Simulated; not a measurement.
# Preparing CaWO4 (I4_1/a) as a host crystal

Aim: the runs on the perfect crystal CaWO4 (I4_1/a) that a defect calculation needs first.

Program: an electronic-structure code. Level of theory: plane-wave PAW DFT, PBEsol; single point of the host's primitive cell on a dense mesh, in the first sound run; inputs show where later runs differ. Results are calculated unless marked as measured.

### Step 1. Starting point

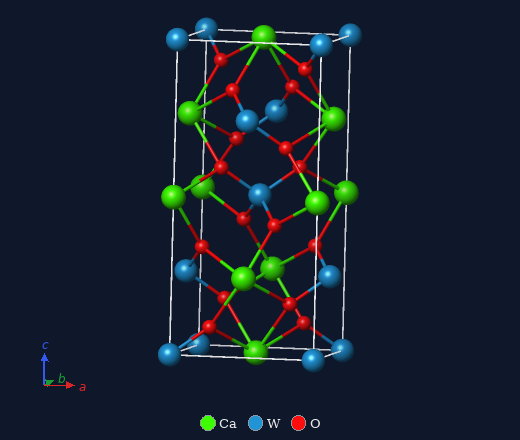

Start, viewed slightly off an axis; calcium green, tungsten blue, oxygen red. This picture shows the conventional cell, with its axes. Bonds to atoms that aren't drawn are left out. Some periodic images of atoms are drawn too.

### Step 2. Primitive cell on a dense mesh

A dense mesh gives the host's converged energy, against which the supercell's sampling is tested.

The input, dense/input.yaml:

```yaml
crystal:
  lattice:
    - [-2.611520642, 2.611520642, 5.6274002673]
    - [2.611520642, -2.611520642, 5.6274002673]
    - [2.611520642, 2.611520642, -5.6274002673]
  atoms:
    - { symbol: Ca, position: [0.25, 0.75, 0.5] }
    - { symbol: Ca, position: [0.5, 0.5, 0.0] }
    - { symbol: W, position: [0.75, 0.25, 0.5] }
    - { symbol: W, position: [0.0, 0.0, 0.0] }
    - { symbol: O, position: [0.1547145591, 0.7573044927, 0.0859641972] }
    - { symbol: O, position: [0.6713402955, 0.0687503619, 0.9140358028] }
    - { symbol: O, position: [0.5952854409, 0.4926955073, 0.4140358028] }
    - { symbol: O, position: [0.0786597045, 0.1812496381, 0.5859641972] }
    - { symbol: O, position: [0.5073044927, 0.9213402955, 0.1025899336] }
    - { symbol: O, position: [0.8187503619, 0.4047145591, 0.8974100664] }
    - { symbol: O, position: [0.2426955073, 0.3286597045, 0.3974100664] }
    - { symbol: O, position: [0.9312496381, 0.8452854409, 0.6025899336] }
basis:
  ecutwfc: 420
  xc_grid: 2
hamiltonian:
  xc: pbesol
kpoints:
  mp_grid: { grid: [8, 8, 8] }
scf:
  occupations: { method: fermi_dirac, width: 0.01 }
  max_iter: 80
```

The run is started by

```bash
$ dft run input.yaml --threads 4 --pin off --max-ram 7536MiB --backend cpu --events-out ev --progress --plain --runs-dir out
```

Numbers of over 12 decimals in the logs are rounded to 6 here.

Log:

```text
Engine: dft, aarch64-unknown-linux-gnu
Pseudopotentials: kind: paw
Pseudopotential: Ca, paw, valence charge 10, recommended cutoff 420 eV (normal), Ca.paw
Pseudopotential: W, paw, valence charge 14, recommended cutoff 420 eV (normal), W.paw
Pseudopotential: O, paw, valence charge 6, recommended cutoff 420 eV (normal), O.paw
Functional definition: PBEsol
  exchange = pbesol_x
  correlation = pbesol_c
Crystal: 12 atoms, lattice volume = 153.516 Å³
Basis set: ecut = 420 eV, 3027 PW (Γ), exchange–correlation on 90×90×90 points (8 copies of the dense FFT grid, shifted against one another)
Bands: 60, of which v1, the nominal top of the filled ones, is band 48 counted from 1 (47 counted from 0)
Symmetry: 8 space group operations
Space group: I41/a (ITA 88), of the structure as read, at distance tolerance 5.4e-5 Å
k-points: 78 of 512
Non-local potential: Ca, projectors of the file, l = 0: 3, l = 1: 2, l = 2: 2
Non-local potential: W, projectors of the file, l = 0: 3, l = 1: 2, l = 2: 2, l = 3: 1
Non-local potential: O, projectors of the file, l = 0: 2, l = 1: 2, l = 2: 1
PAW form: soft (Blöchl's): semilocal exchange-correlation on the pseudo side does not see the compensation charge
PAW frozen core: Ca, regenerated for the run's functional, and the local potential with it (the file was generated under x = pbe(κ = 0.804, μ = 0.219515), c = pbe(β = 0.066725))
PAW frozen core: W, regenerated for the run's functional, and the local potential with it (the file was generated under x = pbe(κ = 0.804, μ = 0.219515), c = pbe(β = 0.066725))
PAW frozen core: O, regenerated for the run's functional, and the local potential with it (the file was generated under x = pbe(κ = 0.804, μ = 0.219515), c = pbe(β = 0.066725))
PAW one-centre angular grid: Ca, 110 points (default); XC on 64 Gauss nodes
PAW one-centre angular grid: W, 590 points (default); XC on 64 Gauss nodes
PAW one-centre angular grid: O, 110 points (default); XC on 64 Gauss nodes
Initial density: superposition of atomic densities (neutral atoms: chi_scale 0, normalization atom), corrected by the library's trained network
Initial wavefunctions: pseudopotential atomic-orbital guess
Functional: x = pbesol(κ = 0.804, μ = 0.123457), c = pbesol(β = 0.046)
SCF iter   1: F=—  HF=-28599.360599 eV  |F-HF|=—  |Δ(HF+E_count)|=         —  Δρ=1.62e-2  dr2=3.49e-1  ethr=1.77e-3  ⟨swp⟩=7.5  Hψ=20980  notcnv=0  defer=13
preconditioner: auto → Resta (q_TF=auto, 2.523 Å⁻¹)  ε∞=4.6  [insulator: Δε(μ)=3.918 eV  Ē_g=13.809 eV  σ=0.010 eV  W_gap=1.00  n_scr=36 (ndim 8)  ℏωp=26.1 eV  f_vac=0.038  D(μ)=0.00/eV (n_scr^D=0)  ε∞_Penn≈4.6]
SCF iter   2: F=—  HF=-28599.289336 eV  |F-HF|=—  |Δ(HF+E_count)|=   7.13e-2  Δρ=5.09e-3  dr2=4.57e-2  ethr=3.64e-4  ⟨swp⟩=2.0  Hψ=8000  notcnv=0  defer=624
SCF iter   3: F=—  HF=-28599.280865 eV  |F-HF|=—  |Δ(HF+E_count)|=   8.47e-3  Δρ=1.47e-3  dr2=3.40e-3  ethr=4.76e-5  ⟨swp⟩=2.0  Hψ=6235  notcnv=0  defer=234
automatic band count: iteration 3 solves 55 bands in place of 60: the levels show a gap, and the empty bands left out lie too high to hold charge; the band table lists the bands solved (type scf.n_extra_bands for more)
SCF iter   4: F=—  HF=-28599.280591 eV  |F-HF|=—  |Δ(HF+E_count)|=   2.74e-4  Δρ=3.31e-4  dr2=1.39e-4  ethr=3.54e-6  ⟨swp⟩=3.1  Hψ=7955  notcnv=0  defer=234
SCF iter   5: F=—  HF=-28599.280594 eV  |F-HF|=—  |Δ(HF+E_count)|=   3.48e-6  Δρ=7.03e-5  dr2=8.53e-6  ethr=1.45e-7  ⟨swp⟩=2.1  Hψ=6000  notcnv=0  defer=234
SCF iter   6: F=—  HF=-28599.280598 eV  |F-HF|=—  |Δ(HF+E_count)|=   3.33e-6  Δρ=1.98e-5  dr2=6.70e-7  ethr=8.89e-9  ⟨swp⟩=2.7  Hψ=8036  notcnv=0  defer=234
SCF iter   7: F=-28599.280599 eV  HF=-28599.280599 eV  |F-HF|=3.51e-8  |Δ(HF+E_count)|=   1.27e-6  Δρ=3.92e-6  dr2=2.77e-8  ethr=1.60e-10  ⟨swp⟩=2.3  Hψ=8417  notcnv=0
SCF 1 converged in 7 iterations: F = -28599.280599 eV  dr2 = 2.77e-8
  greatest PAW one-centre occupation: 1.000 electrons in one spin orbital (limit 2), on the W atom at site 3 (counted from 0), in its partial waves of l = 0
SCF converged after 7 iterations
Free energy (F): -28599.280599 eV
Harris-Foulkes:  -28599.280599 eV  (|F-HF|=3.51e-8)
Internal energy: -28599.280599 eV  (E = F + TS)
E sigma→0 (E₀):  -28599.280599 eV
Fermi energy:    9.477459 eV
--- Per-component energies (eV) ---
  E_band       = -781.094401
  E_kinetic    = 2847.399257
  E_local      = -6298.551502  (includes V_loc(G=0)·N_el)
  E_nonlocal   = 519.647530
  E_hartree    = 2189.308787
  E_xc         = -1381.687289
  E_vxc        = -1561.123348  (∫ρ·V_xc dr)
  E_paw        = -19762.963002  (= ΣΔE_a)
  E_vpaw       = -667.106277  (= ΣTr[D̂ρ^β])
  E_aug_tail   = 0.019412  (compensation charges beyond the density's cutoff)
  E_ewald      = -6713.417269
  E_core_change = 0.963476  (= ΣΔE_core)
  E_smearing   = -0.000000  (= −TS)
  E_closure    = -0.000000  (closes the sum)
  Σ components = -28599.280599   (vs F -28599.280599, Δ=0.00e0)
```

Run time: 6.3 s. Hardware: 4 threads of Arm Neoverse V2, shared host; peak memory 0.85 GiB.

The column dr2 measures how far the density is from self-consistency, as an energy; F and HF (Harris–Foulkes) agree once it is small.

### Step 3. Self-consistent run

This step: plane-wave PAW DFT, PBEsol; single point of the defect-free supercell, a test of its k-points.

System of this step: CaWO4 (I4_1/a). The cell holds 96 atoms: 16 Ca, 16 W and 64 O. Cell: a = 10.446 Å, b = 10.446 Å, c = 11.255 Å, α = 90.0°, β = 90.0°, γ = 90.0°.

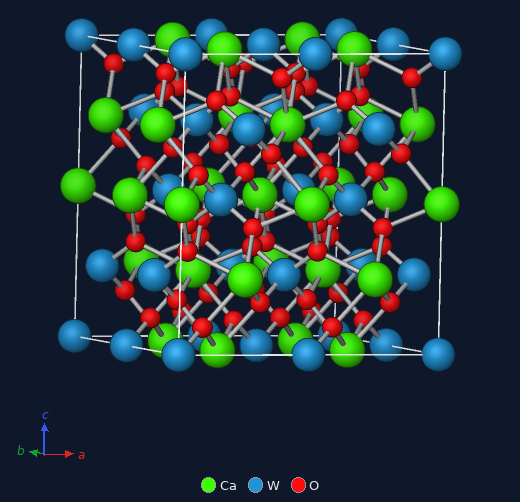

The cell of this step (calcium green, tungsten blue, oxygen red). Bonds to atoms that aren't drawn are left out. Some periodic images of atoms are drawn too.

The input, pristine.sampling/input.yaml:

```yaml
crystal:
  lattice:
    - [10.446082568, 0.0, 0.0]
    - [0.0, 10.446082568, 0.0]
    - [0.0, 0.0, 11.2548005346]
  atoms:
    - { symbol: Ca, position: [0.0, 0.25, 0.75] }
    - { symbol: Ca, position: [0.25, 0.0, 0.25] }
    - { symbol: Ca, position: [0.0, 0.0, 0.5] }
    - { symbol: Ca, position: [0.25, 0.25, 0.0] }
    - { symbol: W, position: [0.0, 0.25, 0.25] }
    - { symbol: W, position: [0.25, 0.0, 0.75] }
    - { symbol: W, position: [0.0, 0.0, 0.0] }
    - { symbol: W, position: [0.25, 0.25, 0.5] }
    - { symbol: O, position: [0.1721385327, 0.3708435659, 0.4130274273] }
    - { symbol: O, position: [0.4221385327, 0.1208435659, 0.9130274273] }
    - { symbol: O, position: [0.0778614673, 0.3791564341, 0.9130274273] }
    - { symbol: O, position: [0.3278614673, 0.1291564341, 0.4130274273] }
    - { symbol: O, position: [0.0778614673, 0.1291564341, 0.3369725727] }
    - { symbol: O, position: [0.3278614673, 0.3791564341, 0.8369725727] }
    - { symbol: O, position: [0.1721385327, 0.1208435659, 0.8369725727] }
    - { symbol: O, position: [0.4221385327, 0.3708435659, 0.3369725727] }
    - { symbol: O, position: [0.1291564341, 0.4221385327, 0.6630274273] }
    - { symbol: O, position: [0.3791564341, 0.1721385327, 0.1630274273] }
    - { symbol: O, position: [0.1208435659, 0.3278614673, 0.1630274273] }
    - { symbol: O, position: [0.3708435659, 0.0778614673, 0.6630274273] }
    - { symbol: O, position: [0.1208435659, 0.0778614673, 0.0869725727] }
    - { symbol: O, position: [0.3708435659, 0.3278614673, 0.5869725727] }
    - { symbol: O, position: [0.1291564341, 0.1721385327, 0.5869725727] }
    - { symbol: O, position: [0.3791564341, 0.4221385327, 0.0869725727] }
    - { symbol: Ca, position: [0.0, 0.75, 0.75] }
    - { symbol: Ca, position: [0.25, 0.5, 0.25] }
    - { symbol: Ca, position: [0.0, 0.5, 0.5] }
    - { symbol: Ca, position: [0.25, 0.75, 0.0] }
    - { symbol: W, position: [0.0, 0.75, 0.25] }
    - { symbol: W, position: [0.25, 0.5, 0.75] }
[... 60 atom lines left out ...]
    - { symbol: O, position: [0.6208435659, 0.8278614673, 0.1630274273] }
    - { symbol: O, position: [0.8708435659, 0.5778614673, 0.6630274273] }
    - { symbol: O, position: [0.6208435659, 0.5778614673, 0.0869725727] }
    - { symbol: O, position: [0.8708435659, 0.8278614673, 0.5869725727] }
    - { symbol: O, position: [0.6291564341, 0.6721385327, 0.5869725727] }
    - { symbol: O, position: [0.8791564341, 0.9221385327, 0.0869725727] }
basis:
  ecutwfc: 420
  xc_grid: 2
hamiltonian:
  xc: pbesol
kpoints:
  mp_grid: { grid: [1, 1, 1] }
scf:
  occupations: { method: fermi_dirac, width: 0.01 }
  max_iter: 80
```

Log:

```text
[...]
Crystal: 96 atoms, lattice volume = 1228.131 Å³
Basis set: ecut = 420 eV, 24001 PW (Γ), exchange–correlation on 144×144×160 points (8 copies of the dense FFT grid, shifted against one another)
Bands: 480, of which v1, the nominal top of the filled ones, is band 384 counted from 1 (383 counted from 0)
Symmetry: 64 space group operations
[...]
k-points: 1
[...]
SCF iter   1: F=—  HF=-228794.831365 eV  |F-HF|=—  |Δ(HF+E_count)|=         —  Δρ=1.62e-2  dr2=2.80e0  ethr=1.77e-3  ⟨swp⟩=6.0  Hψ=2028  notcnv=0  defer=30
[...]
SCF iter   7: F=-228794.193839 eV  HF=-228794.193839 eV  |F-HF|=2.14e-7  |Δ(HF+E_count)|=   6.08e-6  Δρ=3.32e-6  dr2=1.74e-7  ethr=1.30e-10  ⟨swp⟩=3.0  Hψ=835  notcnv=0
SCF 1 converged in 7 iterations: F = -228794.193839 eV  dr2 = 1.74e-7
[...]
SCF converged after 7 iterations
Free energy (F): -228794.193839 eV
[...]
Internal energy: -228794.193839 eV  (E = F + TS)
E sigma→0 (E₀):  -228794.193839 eV
Fermi energy:    9.477661 eV
[...]
```

Elapsed: 10 s, on 4 threads; peak memory 1.8 GiB; 39 s of CPU time.

Numbers from this step:

```
energy over dense mesh : 5.31e-4 eV/atom
```

(Continued in part 2 of 3.)

[Logs are printed without paths, hosts, clocks, repeated set-up lines and the standing remarks that a program may print on its own settings, such as how far it seeks lower states.]

[Hosts, paths, dates, database ids (printed as entryN), source tags and the programs' standing remarks are cut or masked in the printed files.]

[Runs of the host that timed out are not shown.]

[For some hosts the program warned that the k-mesh of the response run may be too coarse for force constants and the static dielectric constant; such warnings are not always shown.]
